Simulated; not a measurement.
# The interstitial Cu_i (void) in SiC (F-43m) at charge 0, part 2 of 2

How does the lattice of SiC (F-43m) respond to Cu_i (void) at charge 0, and which states lie at the filling edge? The model is a cell of 54 host atoms with 1 Cu put in.

Plane-wave PAW DFT, r2SCAN; relaxation and single points of a defect supercell.

So far: Starting point; Relaxation, r2SCAN.

## 2. Relaxation, r2SCAN (continued)

Level of this step: plane-wave PAW DFT, r2SCAN; relaxation of all atoms of a defect supercell; PAW set soft_1.

Relaxation path:

```
step  energy less that of the first step (eV)  largest force component (eV/Å)
   1                                   0.0000                          8.0788
   2                                  -4.6494                          2.9993
   3                                  -5.6167                          0.0635
   4                                  -5.6016                          0.2395
   5                                  -5.6187                          0.0309
   6                                  -5.6189                          0.0120
```

Relaxation step 4 was tried and not accepted.

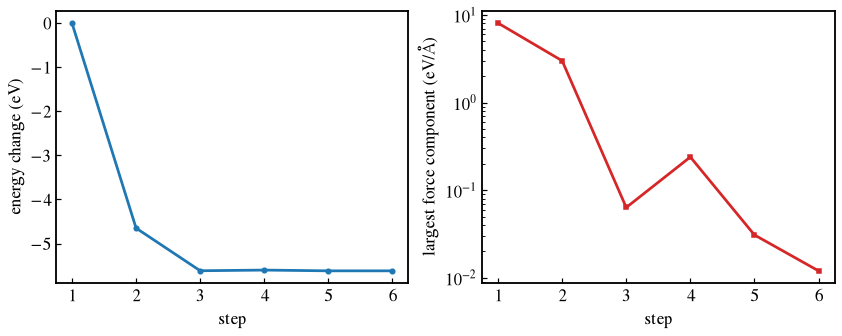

Energy and largest force along the relaxation.

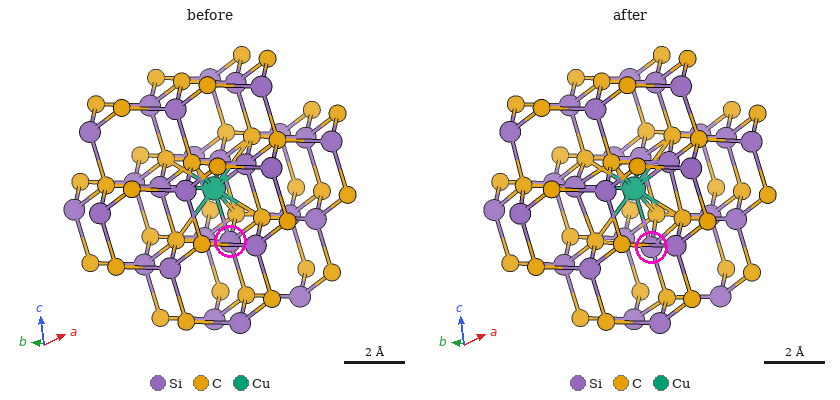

Before and after: the atoms that start within 5 Å of the centre. Si29, which moves most, is ringed if it is among them.

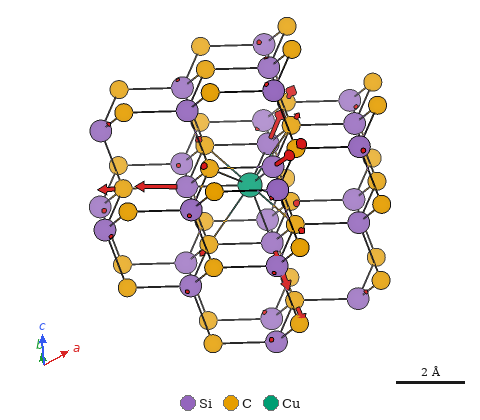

Displacements in the relaxation from the typed sites near the centre, exaggerated, the mean shift taken out; the longest in the cell stands for 0.18 Å.

The atoms that moved most (Å, from the sites as typed, ahead of the random displacement, the mean shift of all atoms taken out):

```
atom      dx      dy      dz  length
Si29  -0.103  -0.111   0.105   0.184
Si25   0.107   0.106   0.104   0.183
 Si7   0.106  -0.099  -0.110   0.182
Si19  -0.109   0.105  -0.100   0.181
 C28  -0.047  -0.045   0.047   0.080
 C26   0.046   0.046   0.047   0.080
 C44   0.046  -0.047  -0.044   0.079
 C32  -0.044   0.045  -0.046   0.078
```

The largest force component ends at 0.0120 eV/Å, within the tolerance of 0.02 eV/Å. The energy fell by 5.62 eV, counted from the randomly displaced start.

Neighbours of Cu55 at the end:

```
atom  distance (Å)
Si29         2.068
Si25         2.068
 Si7         2.070
Si19         2.071
 C30         2.207
 C12         2.209
 C24         2.211
  C8         2.212
 C20         2.213
  C2         2.214
```

## 3. Levels and charges at this geometry

This run also reports how far each state near the gap is spread, and the spin density at the nuclei.

q0_M1.point/input.yaml reads:

```yaml
crystal:
  checkpoint: "../q0_M1.relax.run"
  host: checkpoint
basis:
  ecutwfc: 500
  xc_grid: 2
hamiltonian:
  xc: r2scan
  pseudopotentials: { kind: paw, paw: { folder: soft_1 } }
kpoints:
  mp_grid: { grid: [2, 2, 2], shift: [0.5, 0.5, 0.5] }
magnetization:
  spin_polarized: true
  initial_magnetization: 1
  spin_locking: { lock_magnetization: hard }
scf:
  occupations: { method: fixed }
  max_iter: 60
output:
  forces: true
  eigenvalues: true
  charged_corrections:
    epsilon: 7.06
    static_epsilon: 10.43
    defect_position: [0.25, 0.25, 0.916667]
  eigenstates: { localisation: true }
  populations: true
  efg: {}
  band_densities: [{ bands: [v1, v1] }, { bands: [c1, c1] }]
  write_density: true
  write_potential: true
  volumetric_format: npy
checkpoint:
  read: "../q0_M1.relax.run"
  write: "../q0_M1.point.run"
  compress: false
  write_wavefunctions: false
  write_every: 100000
```

Command:

```bash
$ dft run input.yaml --threads 4 --pin off --max-ram 7536MiB --backend cpu --events-out ev --progress --plain --runs-dir out
```

Numbers of over 12 decimals in the logs are rounded to 6 here.

Log:

```text
[...]
crystal.checkpoint: the structure is that of <dir>, a `relax` run, at its step 6: its result, under r2scan at a charge of 0 e; 55 atoms read, 0 with a starting moment; crystal.structure_sha256 for this input is
[...]
Crystal: 55 atoms, lattice volume = 558.142 Å³
Basis set: ecut = 500 eV, 14163 PW (Γ), exchange–correlation on 144×144×144 points (8 copies of the dense FFT grid, shifted against one another)
Bands: 173, of which v1, the nominal top of the filled ones, is band 118 counted from 1 (117 counted from 0)
Symmetry: 1 space group operations
[...]
k-points: 4 of 8 (time reversal used)
[...]
Stability of the state it starts from, as read at its close in the collinear treatment: not read, because the mixer in use, unlike msr1, does not test its closes by its own steps (another_mixer); its run was given moments
Starting moments: Σ|m| = 1 μB on 55 of 55 sites; this step starts from the density that it was given
[...]
SCF iter   1: F=—  HF=-30689.722106 eV  |F-HF|=—  |Δ(HF+E_count)|=         —  Δρ=4.38e-7 (↑4.35e-7 ↓4.38e-7)  dr2=3.85e-9  dr2_τ=1.22e-11  dr2_m=4.43e-12  M=1.000 μB ∫|m|=1.031 μB  β_m=1.20  ethr=5.18e-12  ⟨swp⟩=3.4  Hψ=3241  notcnv=0
[...]
SCF iter   2: F=-30689.722106 eV  HF=-30689.722106 eV  |F-HF|=6.22e-10  |Δ(HF+E_count)|=  4.66e-10  Δρ=3.31e-7 (↑3.31e-7 ↓3.29e-7)  dr2=2.14e-9  dr2_τ=6.75e-12  dr2_m=5.12e-13  M=1.000 μB ∫|m|=1.031 μB  ethr=1.64e-12  ⟨swp⟩=6.0  Hψ=5807  notcnv=0
SCF 1 converged in 2 iterations: F = -30689.722106 eV  dr2 = 2.14e-9
[...]
this state was not tested for a lower state beside it, because the mixer in use, unlike msr1, does not test its closes by its own steps (another_mixer; see scf.mixing.algorithm and scf.lower_state_search)
SCF converged after 2 iterations
Magnetization: 1.0000 μB (118.0000 up, 117.0000 down)
Absolute magnetization: 1.0366 μB (∫|ρ↑−ρ↓|, with the PAW one-centre terms)
[...]
Per-site moments (μB) at R_I (Å): [(0.00417299, 0.775210), (0.00314688, 0.774459), (0.00431916, 0.774459), [... 52 left out ...]
Free energy (F): -30689.722106 eV
[...]
Internal energy: -30689.722106 eV  (E = F + TS)
E sigma→0 (E₀):  -30689.722106 eV
Fermi energy:    12.154288 (↑ 12.386768, ↓ 10.048338) eV
[...]
--- Forces (eV/Å), atoms counted from 1 ---
  atom   1  Si     0.00413502     0.00022360     0.00631306
  atom   2  C      0.00224793    -0.00226710     0.00066802
  [... 4 atoms left out ...]
  atom   7  Si    -0.00699369    -0.00330582     0.00071843
  [... 4 atoms left out ...]
  atom  12  C     -0.00377957    -0.00082681     0.00225547
  [... 6 atoms left out ...]
  atom  19  Si     0.00385881    -0.00172545     0.00018821
  atom  20  C     -0.00108125     0.00037595     0.00207528
  [... 3 atoms left out ...]
  atom  24  C      0.00297813     0.00181191    -0.00263908
  atom  25  Si    -0.00972091    -0.00140479     0.00972398
  [... 3 atoms left out ...]
  atom  29  Si     0.00501483     0.00375000     0.00513747
  atom  30  C      0.00082467     0.00051524     0.00203303
  [... 24 atoms left out ...]
  atom  55  Cu    -0.00909377    -0.00011112    -0.01202762
  max |Σ_I F_I| component: 1.55e-3 eV/Å
--- PAW observables at the nuclei: V_zz in 10²¹ V/m², potentials from the cell's mean, atoms counted from 1 ---
  [... 2 lines on atoms farther from the defect left out ...]
  atom   2  C  V_zz =    -0.790880   η = 0.0874   by run symmetry: allowed
            electrostatic potential = -418.565453 V   contact ρ = 865.744485 e/Å³   contact ρ_s (e/Å³): all electrons +0.178914, valence +0.167310
  [... 8 lines on atoms farther from the defect left out ...]
  atom   7  Si V_zz =    -5.705902   η = 0.0364   by run symmetry: allowed
[...]
atom  12  C  V_zz =    -0.796298   η = 0.0873   by run symmetry: allowed
[...]
atom  19  Si V_zz =    -5.689167   η = 0.0294   by run symmetry: allowed
[...]
atom  20  C  V_zz =    -0.823051   η = 0.1453   by run symmetry: allowed
[...]
atom  24  C  V_zz =    -0.792249   η = 0.0901   by run symmetry: allowed
[...]
atom  25  Si V_zz =    -5.605897   η = 0.0069   by run symmetry: allowed
[...]
atom  29  Si V_zz =    -5.743052   η = 0.0325   by run symmetry: allowed
[...]
atom  30  C  V_zz =    -0.831795   η = 0.1333   by run symmetry: allowed
[...]
atom  55  Cu V_zz =    +0.166049   η = 0.3242   by run symmetry: allowed
[...]
--- Band table (eV; the first three rows and the last of 8) ---
[...]
[... further k-points left out ...]
--- Löwdin populations: 55 sites ---
  site symbol       q [e]    m [muB]
     0     Si      2.9590     0.0232
     1      C      4.9682     0.0099
  [... 4 atoms left out ...]
     6     Si      3.0899     0.0302
  [... 4 atoms left out ...]
    11      C      4.9684     0.0094
  [... 6 atoms left out ...]
    18     Si      3.0897     0.0299
    19      C      4.9674     0.0082
  [... 3 atoms left out ...]
    23      C      4.9679     0.0088
    24     Si      3.0881     0.0277
  [... 3 atoms left out ...]
    28     Si      3.0900     0.0298
    29      C      4.9682     0.0092
  [... 24 atoms left out ...]
    54     Cu     17.9920     0.0132
  spilling = 0.010354 (of n_electrons = 235.000000)
--- Band densities, each state counted as filled ---
  window                                       electrons  max residual (eV)  cut levels
  bands: [v1, v1]                    1.000000 + 1.000000             1.0e-5           0
  bands: [c1, c1]                    1.000000 + 1.000000             1.5e-5           0
```

Wall time 61 s (4 threads of Arm Neoverse V1, shared host); peak memory 2.9 GiB.

From eigenstates.tsv, first k-point; energies on the run's zero. The participation number counts the atoms that a state is spread over, of 55; bands count from 0.

```
spin  band  energy (eV)  occupation  participation  largest share on  share
down   111        9.079        1.00           40.4               C52   0.05
down   112        9.080        1.00           40.4               C52   0.05
down   113        9.610        1.00           40.0                C4   0.04
down   114        9.613        1.00           40.1               C42   0.04
down   115        9.983        1.00            9.5              Cu55   0.28
down   116        9.988        1.00            9.5              Cu55   0.28
down   117       12.525        0.00           49.7               Si7   0.03
down   118       12.538        0.00           49.8              Si29   0.03
down   119       12.606        0.00           49.4              Cu55   0.04
down   120       13.296        0.00           47.5              Si29   0.04
down   121       13.312        0.00           48.7               Si7   0.04
  up   112        9.072        1.00           40.5               C52   0.05
  up   113        9.601        1.00           40.1                C4   0.04
  up   114        9.603        1.00           40.1               C42   0.04
  up   115        9.969        1.00            9.6              Cu55   0.27
  up   116        9.973        1.00            9.7              Cu55   0.27
  up   117       12.387        1.00           49.6               Si7   0.03
  up   118       12.441        0.00           49.8              Si25   0.03
  up   119       12.514        0.00           49.4              Cu55   0.04
  up   120       13.175        0.00           46.5              Si29   0.04
  up   121       13.230        0.00           48.6              Si19   0.04
  up   122       13.275        0.00           51.2              Cu55   0.03
```

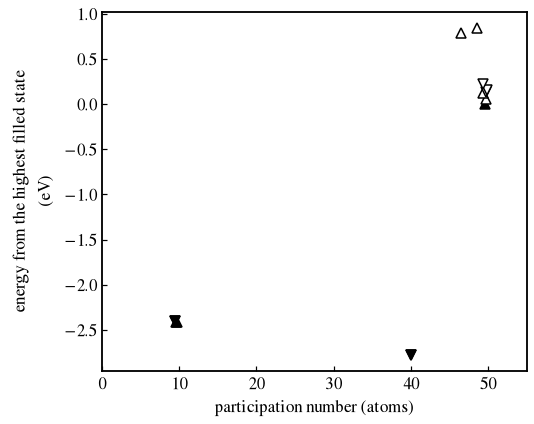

States next to the filling edge at the first k-point: energy against spread. Filled marks are occupied, open marks empty; triangles up and down are the spins.

Löwdin populations of the atoms near the centre, and their excess over far atoms of the same element, which can also hold differences between inequivalent host sites (the log counts sites from 0):

```
atom  distance from the centre (Å)  electrons  excess
Cu55                          0.01     17.992       -
Si19                          2.06      3.090   0.148
Si25                          2.07      3.088   0.147
 Si7                          2.07      3.090   0.148
Si29                          2.07      3.090   0.148
 C20                          2.21      4.967  -0.011
 C24                          2.21      4.968  -0.011
  C2                          2.21      4.968  -0.010
```

The atoms' spheres hold 0.17 of the 1 μB, none over 0.01 μB.

Contact couplings A = (2/3) μ0 ge μB gN μN ρs / (2S h), for each element's most abundant magnetic isotope:

```
atom  isotope  distance from the centre (Å)  contact spin density (e/Å³)  A (MHz)
Cu55     63Cu                          0.01                         1.73    303.8
 C38      13C                          4.87                        0.181     30.2
 C10      13C                          4.87                        0.181     30.1
 C36      13C                          4.87                        0.180     29.9
  C2      13C                          2.21                        0.179     29.8
 C12      13C                          2.21                        0.174     28.9
 C30      13C                          2.21                        0.169     28.2
 C24      13C                          2.21                        0.167     27.8
 C20      13C                          2.21                        0.160     26.6
 C28      13C                          3.85                        0.156     26.0
```

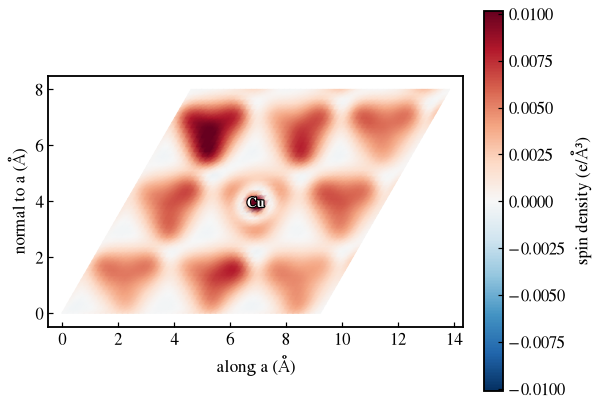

Spin density in the ac plane at fractional y = 0.250, through the centre, with atoms of Cu within 0.45 Å of it.

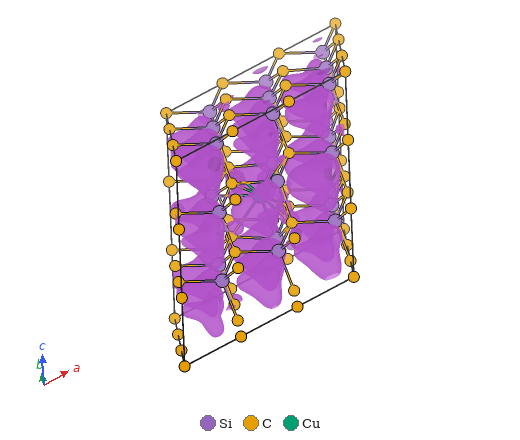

Surface of spin density = 0.0035 e/Å³, which holds about 50 % of the integral of its size. Bonds to atoms that aren't drawn are left out.

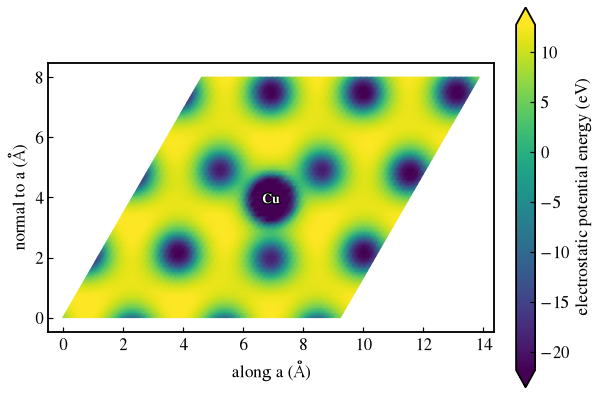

Electrostatic potential energy in the ac plane at fractional y = 0.250, through the centre, with atoms of Cu within 0.45 Å of it. With pseudopotentials it is smooth inside the atoms' cores, unlike the true potential.

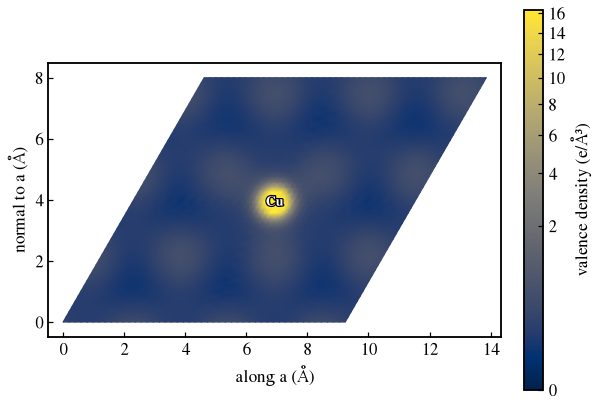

Valence density in the ac plane at fractional y = 0.250, through the centre, with atoms of Cu within 0.45 Å of it. It is the smooth field of the valence electrons, not physical close to the nuclei. The colour scale is stretched toward low values.

From the caveats of place-levels on the r2SCAN run of this state at a 2×2×2 shifted mesh, each cut to its opening words:

- charge 0 (1 μB): a band-filling correction moves a carrier to the host's band edge, which changes its energy by -0.244 eV
- charge 0 (1 μB): its alignment with the host at atomic sites is doubtful: the mean over the far sites moves by -0.1499 eV from their farther parts to their nearer, more than [...]
- charge 0 (1 μB): flagged: stability check not made

## 4. What came out

```
charge                                                                 : 0
total moment                                                           : 1.00 μB, locked in the input
energy gained in the first finished relaxation of this state as set up : 5.62 eV, from the start as set up
largest displacement from the places given at the start                : 0.18 Å
neighbours of Cu55                                                     : Si 2.07, Si 2.07, Si 2.07, Si 2.07, C 2.21, C 2.21, C 2.21, C 2.21, C 2.21, C 2.21 Å
states at the filling edge                                             : highest filled above lowest empty
```

At charge 0 the cell relaxes by 5.62 eV from its start (a figure that depends in part on that start) in its first finished relaxation; after the last one (r2SCAN) atoms stand up to 0.18 Å from the places given at the start. place-levels (r2SCAN) holds charge 0 at 1 μB, and puts (+1/0) at 1.76 eV (with band filling) above the valence top, with a gap of 1.71 eV. The energy fell by 5.619 eV from the randomly displaced start; against the sites as typed, Si29 ends farthest off, by 0.18 Å, once the mean shift is taken out. Under r2SCAN at a 2×2×2 shifted mesh, the highest filled level lies above the lowest empty one, over k-points or spin channels, which fixed occupations don't describe. Under r2SCAN at a 2×2×2 shifted mesh, the place-levels run that reads this state adds a band-filling term of -0.24 eV, which it does where it finds carriers beyond a band edge of the host. Under r2SCAN the spin or a carrier reads as spread out; as far as it is, those hyperfine couplings shrink as the cell grows and aren't those of a centre alone. Keep in mind: r2SCAN makes the gap too small and tends to spread out bound carriers.

[Logs are printed without paths, hosts, clocks, repeated set-up lines and the standing remarks that a program may print on its own settings, such as how far it seeks lower states.]

[Hosts, paths, dates, database ids (printed as entryN), source tags and the programs' standing remarks are cut or masked in the printed files.]

[A defect's name tells the site on which it was built; relaxed atoms can leave that site.]

[For some hosts the program warned that the k-mesh of the response run may be too coarse for force constants and the static dielectric constant; such warnings are not shown here.]
